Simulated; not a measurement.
# Resistance of the fcc Cu(111) / fcc Pd(111) interface, part 2 of 3

How much resistance does one fcc Cu(111) / fcc Pd(111) interface add to a current across the layers? Experiment: current-perpendicular-to-plane resistances of sputtered multilayers at 4.2 K give 2AR = 0.9 ± 0.1 fΩ m² (J. Bass, CPP magnetoresistance of magnetic multilayers: a critical review, arXiv:1511.07387 (2015), Table 10). Those interfaces are textured, rough and intermixed over some layers.

unnamed code; plane-wave DFT, PBE, PAW files; ballistic transport by layer matching (Landauer), zero bias (the session's first sound run).

So far, transmission per spin nearest the Fermi level: step 2 (transmission: PBE) 0.517.

## Step 6: Transmission: LDA

The functional changes to LDA at the same atoms, which shifts d bands against the Fermi level. To save time only the energies from -0.06 to 0.06 eV are solved. The mesh is 54×54 and the cutoff, the files' own for this level, 420 eV.

This step: plane-wave DFT, LDA, PAW files; ballistic transport by layer matching (Landauer), zero bias.

File input.yaml:

```yaml
crystal:
  lattice:
    - [2.6533333436, 0.0, 0.0]
    - [-1.3266666718, 2.2978540803, 0.0]
    - [0.0, 0.0, 39.1527780353]
  atoms:
    - { symbol: Cu, position: [0.0, 0.0, 0.0255409718] }
    - { symbol: Cu, position: [0.3333333333, 0.6666666667, 0.0750145878] }
    - { symbol: Cu, position: [0.6666666667, 0.3333333333, 0.1244882038] }
    - { symbol: Cu, position: [0.0, 0.0, 0.1739618197] }
    - { symbol: Cu, position: [0.3333333333, 0.6666666667, 0.2234354357] }
    - { symbol: Cu, position: [0.6666666667, 0.3333333333, 0.2729090517] }
    - { symbol: Cu, position: [0.0, 0.0, 0.3223826677] }
    - { symbol: Cu, position: [0.3333333333, 0.6666666667, 0.3718562837] }
    - { symbol: Cu, position: [0.6666666667, 0.3333333333, 0.4213298996] }
    - { symbol: Pd, position: [0.0, 0.0, 0.4768854552] }
    - { symbol: Pd, position: [0.3333333333, 0.6666666667, 0.5385229503] }
    - { symbol: Pd, position: [0.6666666667, 0.3333333333, 0.6001604455] }
    - { symbol: Pd, position: [0.0, 0.0, 0.6617979406] }
    - { symbol: Pd, position: [0.3333333333, 0.6666666667, 0.7234354357] }
    - { symbol: Pd, position: [0.6666666667, 0.3333333333, 0.7850729309] }
    - { symbol: Pd, position: [0.0, 0.0, 0.846710426] }
    - { symbol: Pd, position: [0.3333333333, 0.6666666667, 0.9083479211] }
    - { symbol: Pd, position: [0.6666666667, 0.3333333333, 0.9699854163] }
kpoints:
  mp_grid: { grid: [16, 16, 1] }
hamiltonian:
  xc: lda
scf:
  occupations: { method: fermi_dirac, width: 0.1 }
output:
  transmission:
    leads: [[3, 4], [12, 13]]
    kmesh: [54, 54]
    e_range: [-0.06, 0.06]
    de: 0.04
  write_potential: true
  write_density: true
  volumetric_format: npy
```

Started as:

```
> dft run input.yaml --threads 8 --pin off --max-ram 15360MiB --backend cpu --events-out ev --progress --plain --runs-dir out
```

Numbers of over 12 decimals in the logs are rounded to 6 here.

Output:

```text
[...]
Crystal: 18 atoms, lattice volume = 238.713 Å³
Basis set: ecut = 420 eV, 4769 PW (Γ)
Bands: 200, of which v1, the nominal top of the filled ones, is band 167 counted from 1 (166 counted from 0)
Symmetry: 12 space group operations
[...]
k-points: 30 of 256
[...]
SCF iter   1: F=—  HF=-120602.693047 eV  |F-HF|=—  |Δ(HF+E_count)|=         —  Δρ=2.88e-2  dr2=1.58e2  ethr=1.77e-3  ⟨swp⟩=5.5  Hψ=21205  notcnv=0  defer=269
[...]
SCF iter  13: F=-120602.077755 eV  HF=-120602.077755 eV  |F-HF|=1.22e-8  |Δ(HF+E_count)|=   1.48e-8  Δρ=1.93e-6  dr2=1.56e-8  ethr=3.00e-11  ⟨swp⟩=7.4  Hψ=20635  notcnv=0
SCF 1 converged in 13 iterations: F = -120602.077755 eV  dr2 = 1.56e-8
[...]
transmission: 912 of 8943 steps passed
transmission: 1803 of 8943 steps passed
[...]
transmission: 8943 of 8943 steps passed
SCF converged after 13 iterations
Free energy (F): -120602.077755 eV
[...]
Internal energy: -120601.557972 eV  (E = F + TS)
E sigma→0 (E₀):  -120601.817863 eV
Entropy (-TS):   -0.519783 eV (-28.877 meV/atom)
Fermi energy:    18.127195 eV
[...]
--- Band table (eV; the first three rows and the last of 30) ---
  k-point 0: bands = [... 163 lower, 17.1247, 17.1247, 17.2185, 17.2185, 17.3546, 17.3546, 17.5238, 17.5238, ... 29 higher]
  k-point 1: bands = [... 163 lower, 17.0181, 17.0522, 17.1005, 17.2080, 17.2472, 17.2827, 17.3500, 17.5222, ... 29 higher]
  k-point 2: bands = [... 163 lower, 16.9199, 17.0233, 17.0717, 17.1636, 17.3255, 17.4434, 17.5097, 17.5308, ... 29 higher]
  k-point 29: bands = [... 163 lower, 19.9150, 20.3313, 20.8228, 21.1175, 21.2208, 21.4080, 21.5677, 21.9636, ... 29 higher]
--- Transmission ---
  basis      : 55 plane waves across, 33 finite elements along
  points     : 271, standing for a mesh of 54 x 54
[...]
channels       : 8.758573e-1 a spin
[...]
slowest decay  : 0.0573 /Å at (0.4074, 0.1481)
[...]
channels       : 9.314129e-1 a spin
[...]
slowest decay  : 0.0252 /Å at (0.2963, 0.0741)
  junction   : crystal 0 to crystal 1, 9.02 to 26.42 Å
    transmission   : 5.255065e-1 a spin
[...]
```

Wall time 72 s (8 threads of Arm Neoverse N1, shared host); peak memory 2.4 GiB; 8.1 min of CPU time.

Numbers from this step:

```yaml
free_energy: -120602.0778 eV
energy_at_zero_smearing: -120601.8179 eV
fermi_energy: 18.13 eV
step_of_the_lead_s_potential: 1 meV
step_of_the_upper_lead_s_potential: 0.1 meV
```

Per spin. Transmission, zone mean against energy, zero at the Fermi level:

```
energy (eV)  transmission, zone mean
    -0.0600                    0.540
    -0.0200                    0.526
     0.0200                    0.518
     0.0600                    0.504
```

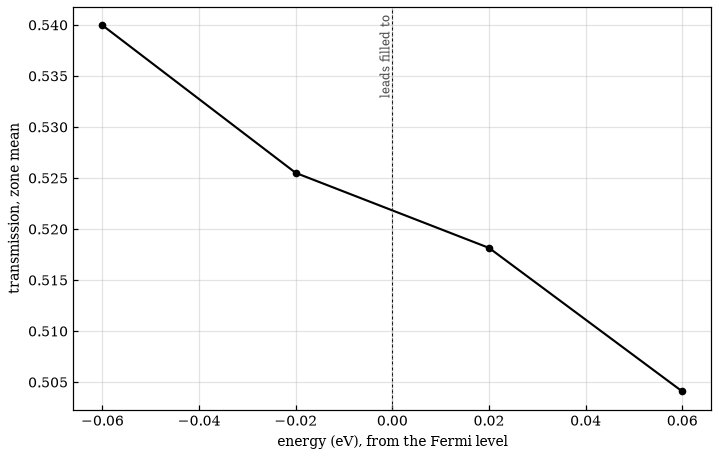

Transmission, zone mean, plotted against energy.

Over the solved energies the transmission per spin lies between 0.504 and 0.540, out of 0.878 channels of the lead on average (up to 0.880).

## Step 7: Resistance: LDA

This step: plane-wave DFT, LDA, PAW files; ballistic transport by layer matching (Landauer), zero bias; specific resistance of one interface, 1/T less the mean of the leads' 1/N.

Numbers from this step:

| Item | Value |
| --- | --- |
| area resistance | 0.6333 fΩ m² |
| T over the leads' mean channel count | 0.5796 |
| twice the interface resistance (2AR, or 2AR* for magnets) | 1.267 fΩ m² |

Twice the interface resistance is 1.27 fΩ m² here, against 1.31 in the first run; 58.0 % of the two leads' mean channel count pass, 57.3 % before.

## Step 8: Transmission: r2SCAN, cutoff 500 eV

The same with r2SCAN, the dearer rung. To save time only the energies from -0.06 to 0.06 eV are solved. The mesh is 54×54 and the cutoff, the files' own for this level, 500 eV.

This step: plane-wave DFT, r2SCAN, PAW files; ballistic transport by layer matching (Landauer), zero bias.

input.yaml: that of step 6 with these lines changed.

```diff
@@ -27,3 +27,3 @@
 hamiltonian:
-  xc: lda
+  xc: r2scan
 scf:
```

Total energies of two functionals don't compare. The cutoff isn't typed and follows the default for these files.

Output:

```text
[...]
Crystal: 18 atoms, lattice volume = 238.713 Å³
Basis set: ecut = 500 eV, 6047 PW (Γ), exchange–correlation on 80×80×1152 points (64 copies of the dense FFT grid, shifted against one another)
Bands: 200, of which v1, the nominal top of the filled ones, is band 167 counted from 1 (166 counted from 0)
Symmetry: 12 space group operations
[...]
k-points: 30 of 256
[...]
SCF iter   1: F=—  HF=-122552.913341 eV  |F-HF|=—  |Δ(HF+E_count)|=         —  Δρ=4.23e-2  dr2=9.10e1  dr2_τ=1.12e-1  ethr=1.77e-3  ⟨swp⟩=5.4  Hψ=20931  notcnv=0  defer=292
[...]
SCF iter  18: F=-122552.465150 eV  HF=-122552.465150 eV  |F-HF|=4.81e-8  |Δ(HF+E_count)|=   2.87e-8  Δρ=3.71e-6  dr2=4.92e-8  dr2_τ=9.03e-10  ethr=3.00e-11  ⟨swp⟩=7.7  Hψ=24555  notcnv=0
SCF 1 converged in 18 iterations: F = -122552.465150 eV  dr2 = 4.92e-8
[...]
transmission: 852 of 8401 steps passed
transmission: 1688 of 8401 steps passed
[...]
transmission: 8401 of 8401 steps passed
SCF converged after 18 iterations
Free energy (F): -122552.465150 eV
[...]
Internal energy: -122551.988213 eV  (E = F + TS)
E sigma→0 (E₀):  -122552.226681 eV
Entropy (-TS):   -0.476936 eV (-26.496 meV/atom)
Fermi energy:    18.316593 eV
[...]
--- Band table (eV; the first three rows and the last of 30) ---
  k-point 0: bands = [... 163 lower, 17.2260, 17.2260, 17.3217, 17.3217, 17.4612, 17.4612, 17.6353, 17.6353, ... 29 higher]
  k-point 1: bands = [... 163 lower, 17.1532, 17.2022, 17.2228, 17.3110, 17.3667, 17.4209, 17.4562, 17.6334, ... 29 higher]
  k-point 2: bands = [... 163 lower, 17.0592, 17.1265, 17.1882, 17.2674, 17.4316, 17.5847, 17.6203, 17.7114, ... 29 higher]
  k-point 29: bands = [... 163 lower, 20.1961, 20.6142, 21.1089, 21.4409, 21.5736, 21.7553, 21.9219, 22.3865, ... 29 higher]
--- Transmission ---
  basis      : 61 plane waves across, 31 finite elements along
  points     : 271, standing for a mesh of 54 x 54
[...]
channels       : 8.799726e-1 a spin
[...]
slowest decay  : 0.1552 /Å at (0.3889, 0.1667)
[...]
channels       : 8.984911e-1 a spin
[...]
slowest decay  : 0.0335 /Å at (0.3889, 0.2037)
  junction   : crystal 0 to crystal 1, 9.02 to 26.42 Å
    transmission   : 4.956039e-1 a spin
[...]
```

The job ended after 2 min (8 threads; peak memory 3.4 GiB; 16 min of CPU time).

This step gave:

```
free energy                        : -122552.4651 eV
energy at zero smearing            : -122552.2267 eV
Fermi energy                       : 18.32 eV
step of the lead's potential       : 1.1 meV
step of the upper lead's potential : 0.5 meV
```

Per spin. Transmission, zone mean against energy, zero at the Fermi level:

```
energy (eV)  transmission, zone mean
    -0.0600                    0.511
    -0.0200                    0.496
     0.0200                    0.486
     0.0600                    0.484
```

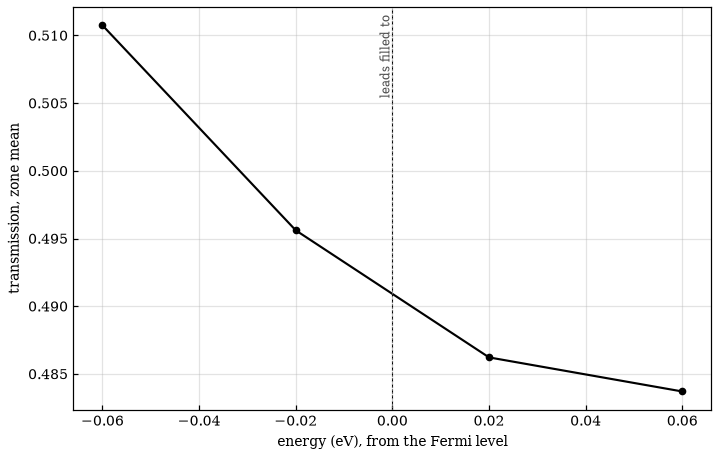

Transmission, zone mean, plotted against energy.

Over the solved energies the transmission per spin lies between 0.484 and 0.511, out of 0.880 channels of the lead on average (up to 0.884).

## Step 9: Resistance: r2SCAN

This step: plane-wave DFT, r2SCAN, PAW files; ballistic transport by layer matching (Landauer), zero bias; specific resistance of one interface, 1/T less the mean of the leads' 1/N.

Numbers from this step:

```
area resistance                                           : 0.7057 fΩ m²
T over the leads' mean channel count                      : 0.5569
twice the interface resistance (2AR, or 2AR* for magnets) : 1.411 fΩ m²
```

Twice the interface resistance is 1.41 fΩ m² here, against 1.31 in the first run; 55.7 % of the two leads' mean channel count pass, 57.3 % before.

## Step 10: Transmission: PBE on the lower metal's lattice, k-mesh 17×17×1, in plane spacing 2.5562 Å

The common lattice is now the lower metal's own, which puts all the misfit on the upper one. To save time only the energies from -0.06 to 0.06 eV are solved. The mesh is 56×56 and the cutoff, the files' own for this level, 420 eV.

This step: plane-wave DFT, PBE, PAW files; ballistic transport by layer matching (Landauer), zero bias.

The cell differs from the one that the last finished run ended in (a 2.653 → 2.556 Å, b 2.653 → 2.556 Å, c 39.153 → 42.186 Å).

File input.yaml:

```yaml
crystal:
  lattice:
    - [2.5561627297, 0.0, 0.0]
    - [-1.2780813649, 2.2137018601, 0.0]
    - [0.0, 0.0, 42.1860841954]
  atoms:
    - { symbol: Cu, position: [0.0, 0.0, 0.0237044992] }
    - { symbol: Cu, position: [0.3333333333, 0.6666666667, 0.0731781152] }
    - { symbol: Cu, position: [0.6666666667, 0.3333333333, 0.1226517312] }
    - { symbol: Cu, position: [0.0, 0.0, 0.1721253472] }
    - { symbol: Cu, position: [0.3333333333, 0.6666666667, 0.2215989631] }
    - { symbol: Cu, position: [0.6666666667, 0.3333333333, 0.2710725791] }
    - { symbol: Cu, position: [0.0, 0.0, 0.3205461951] }
    - { symbol: Cu, position: [0.3333333333, 0.6666666667, 0.3700198111] }
    - { symbol: Cu, position: [0.6666666667, 0.3333333333, 0.419493427] }
    - { symbol: Pd, position: [0.0, 0.0, 0.4750489826] }
    - { symbol: Pd, position: [0.3333333333, 0.6666666667, 0.5366864777] }
    - { symbol: Pd, position: [0.6666666667, 0.3333333333, 0.5983239729] }
    - { symbol: Pd, position: [0.0, 0.0, 0.659961468] }
    - { symbol: Pd, position: [0.3333333333, 0.6666666667, 0.7215989631] }
    - { symbol: Pd, position: [0.6666666667, 0.3333333333, 0.7832364583] }
    - { symbol: Pd, position: [0.0, 0.0, 0.8448739534] }
    - { symbol: Pd, position: [0.3333333333, 0.6666666667, 0.9065114485] }
    - { symbol: Pd, position: [0.6666666667, 0.3333333333, 0.9681489437] }
kpoints:
  mp_grid: { grid: [17, 17, 1] }
hamiltonian:
  xc: pbe
scf:
  occupations: { method: fermi_dirac, width: 0.1 }
output:
  transmission:
    leads: [[3, 4], [12, 13]]
    kmesh: [56, 56]
    e_range: [-0.06, 0.06]
    de: 0.04
  write_potential: true
  write_density: true
  volumetric_format: npy
```

Output:

```text
[...]
Crystal: 18 atoms, lattice volume = 238.713 Å³
Basis set: ecut = 420 eV, 4767 PW (Γ)
Bands: 200, of which v1, the nominal top of the filled ones, is band 167 counted from 1 (166 counted from 0)
Symmetry: 12 space group operations
[...]
k-points: 33 of 289
[...]
SCF iter   1: F=—  HF=-122380.130084 eV  |F-HF|=—  |Δ(HF+E_count)|=         —  Δρ=1.22e-2  dr2=3.43e1  ethr=1.77e-3  ⟨swp⟩=5.1  Hψ=22726  notcnv=0  defer=403
[...]
SCF iter  12: F=-122380.009469 eV  HF=-122380.009469 eV  |F-HF|=6.05e-8  |Δ(HF+E_count)|=   4.16e-9  Δρ=1.99e-6  dr2=5.95e-8  ethr=3.00e-11  ⟨swp⟩=7.5  Hψ=21493  notcnv=0
SCF 1 converged in 12 iterations: F = -122380.009469 eV  dr2 = 5.95e-8
[...]
transmission: 996 of 9860 steps passed
transmission: 1980 of 9860 steps passed
[...]
transmission: 9860 of 9860 steps passed
SCF converged after 12 iterations
Free energy (F): -122380.009469 eV
[...]
Internal energy: -122379.564294 eV  (E = F + TS)
E sigma→0 (E₀):  -122379.786881 eV
Entropy (-TS):   -0.445175 eV (-24.732 meV/atom)
Fermi energy:    18.537337 eV
[...]
--- Band table (eV; the first three rows and the last of 33) ---
  k-point 0: bands = [... 163 lower, 17.8160, 17.8295, 17.8295, 17.8703, 17.8703, 17.9341, 17.9341, 18.0234, ... 29 higher]
  k-point 1: bands = [... 163 lower, 17.7574, 17.7642, 17.7869, 17.8166, 17.8364, 17.9082, 17.9442, 18.0042, ... 29 higher]
  k-point 2: bands = [... 163 lower, 17.6298, 17.6747, 17.7433, 17.7756, 17.8335, 17.8464, 17.9461, 18.0713, ... 29 higher]
  k-point 32: bands = [... 163 lower, 21.2568, 21.3477, 21.4873, 21.7375, 22.0368, 22.3685, 22.6837, 23.0420, ... 29 higher]
--- Transmission ---
  basis      : 55 plane waves across, 34 finite elements along
  points     : 290, standing for a mesh of 56 x 56
[...]
channels       : 8.007015e-1 a spin
[...]
slowest decay  : 0.0202 /Å at (0.0714, 0.0357)
[...]
channels       : 8.217474e-1 a spin
[...]
slowest decay  : 0.0417 /Å at (0.3929, 0.0179)
  junction   : crystal 0 to crystal 1, 9.69 to 28.44 Å
    transmission   : 4.803530e-1 a spin
[...]
```

Run time: 64 s. Hardware: 8 threads; peak memory 2.5 GiB.

This step gave:

- free energy: -122380.0095 eV
- energy at zero smearing: -122379.7869 eV
- Fermi energy: 18.54 eV
- cell area: 5.659 Å²
- step of the lead's potential: 8.1 meV
- step of the upper lead's potential: 1.7 meV

Per spin. The transmission, zone mean by energy, zero at the Fermi level:

```
energy (eV)  transmission, zone mean
    -0.0600                    0.492
    -0.0200                    0.480
     0.0200                    0.469
     0.0600                    0.460
```

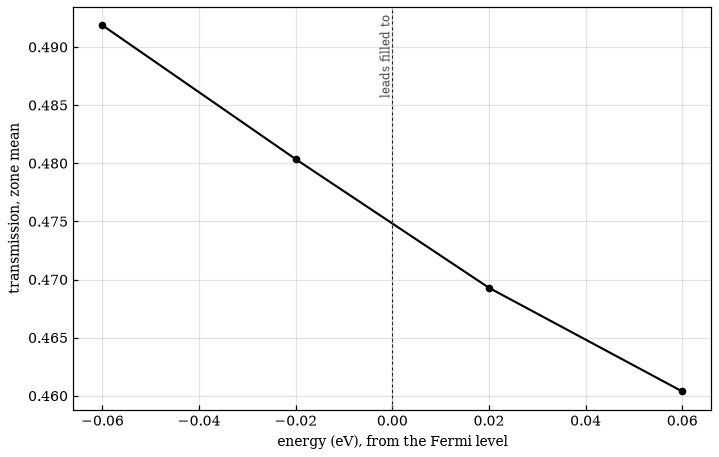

Transmission, zone mean against energy.

Over the solved energies the transmission per spin lies between 0.460 and 0.492, out of 0.803 channels of the lead on average (up to 0.805).

## Step 11: Resistance: PBE on the lower metal's lattice

This step: plane-wave DFT, PBE, PAW files; ballistic transport by layer matching (Landauer), zero bias; specific resistance of one interface, 1/T less the mean of the leads' 1/N.

This step gave:

```yaml
area_resistance: 0.6175 fΩ m²
t_over_the_leads_mean_channel_count: 0.5979
twice_the_interface_resistance_2ar_or_2ar_star_for_magnets: 1.235 fΩ m²
```

Twice the interface resistance is 1.24 fΩ m² here, against 1.31 in the first run; 59.8 % of the two leads' mean channel count pass, 57.3 % before.

(Continued in part 3 of 3.)

[Logs are printed without paths, hosts, clocks, repeated set-up lines and the standing remarks that a program may print on its own settings, such as how far it seeks lower states.]

[Hosts, paths, dates, database ids (printed as entryN), source tags and the programs' standing remarks are cut or masked in the printed files.]
